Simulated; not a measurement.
## Single-point calculation, with input and output: C₂H₈AlBO

System: C₂H₈AlBO.
Method: RKS r2SCAN/def2-mTZVP.

Some settings of this run were made unusual or wrong on purpose. The geometry comes from this level: PBE0-D4/def2-TZVP.

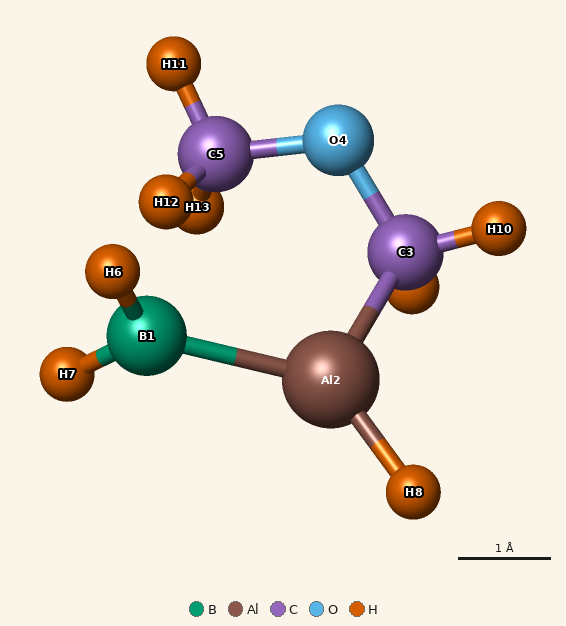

*The structure as given in the input (ball-and-stick view, seen at a tilt; atoms are numbered from 1 in the order of the input). Sticks mark near contacts.*

Bond lengths as drawn: Al–B 2.09 Å, Al–C 2.01 Å, Al–H 1.59 Å, B–H 1.20 Å, C–H 1.09 to 1.14 Å and C–O 1.37 to 1.43 Å.

### Input
```yaml
crystal:
  periodic: [false, false, false]
  atoms:
    - {symbol: B, position_ang: [-1.615296, 0.918826, -0.336315]}
    - {symbol: Al, position_ang: [-0.755991, 0.244478, 1.449984]}
    - {symbol: C, position_ang: [1.035888, -0.560946, 1.048840]}
    - {symbol: O, position_ang: [1.571370, -0.101550, -0.193386]}
    - {symbol: C, position_ang: [0.715366, -0.245057, -1.257107]}
    - {symbol: H, position_ang: [-1.440222, 2.024471, -0.774454]}
    - {symbol: H, position_ang: [-2.329404, 0.213732, -0.997763]}
    - {symbol: H, position_ang: [-1.281376, 0.204121, 2.952407]}
    - {symbol: H, position_ang: [0.965249, -1.662881, 1.033733]}
    - {symbol: H, position_ang: [1.787895, -0.320407, 1.805317]}
    - {symbol: H, position_ang: [1.236750, 0.041222, -2.171823]}
    - {symbol: H, position_ang: [-0.169031, 0.465132, -1.189997]}
    - {symbol: H, position_ang: [0.299102, -1.255741, -1.354537]}
basis:
  gaussian: {orbitals: def2-mTZVP, final_grid: {core_spheres: 1, valence_spheres: 1, degree: 5}}
hamiltonian: {xc: {name: r2SCAN}}
```

Run as:
```bash
dft run in.yaml --threads 4 --pin off --events-out ev --progress --plain --max-ram 10444MiB
```

### Output
```
Functional definition: r2SCAN
  name "r2SCAN"
  cite "Furness, Kaplan, Ning, Perdew & Sun, J. Phys. Chem. Lett. 11, 8208 (2020) doi:10.1021/acs.jpclett.0c02405"
  cite "Furness, Kaplan, Ning, Perdew & Sun, J. Phys. Chem. Lett. 11, 9248 (2020) doi:10.1021/acs.jpclett.0c03077"
  parent r2scan
  parameter k0 = 0.174
  parameter k1 = 0.065
  parameter a1 = 4.9479
  exchange = r2scan_x(k0 = k0, k1 = k1, a1 = a1)
  correlation = r2scan_c
1277 factors; their error is unknown
mean field evaluation 1: about -11511.5170 eV, gradient 6.0e1 eV
mean field evaluation 2: about -11495.9653 eV, gradient 9.8e1 eV
mean field evaluation 4: about -11520.1443 eV, gradient 5.9e0 eV
mean field evaluation 8: about -11465.4255 eV, gradient 2.1e2 eV
mean field evaluation 16: about -11482.2067 eV, gradient 3.3e-1 eV
mean field -11482.20703403 eV, -421.9633255812 hartree, gradient 8.5e-5 eV, S^2 0.000000; 0 other end points of the search recorded, 0 dependent functions left out
reference -11482.20714549 eV, -421.9633296771 hartree; 23, 23 occupied and 104, 104 virtual orbitals, 1277 factors
Total energy: -11482.20714549 eV, -421.9633296771 hartree
```

### Outcome

- outcome: converged
- total energy: −11482.2071 eV
- SCF solution under orbital rotations: stable
- hardware: 4 threads of AMD EPYC, 15 GiB of memory available, shared host
- wall time: 0.65 s (CPU time 2 s)
- peak memory: 0.27 GiB

A setting was made wrong on purpose: grid. The program still converged, but the numbers can't be taken as results for the intended system.
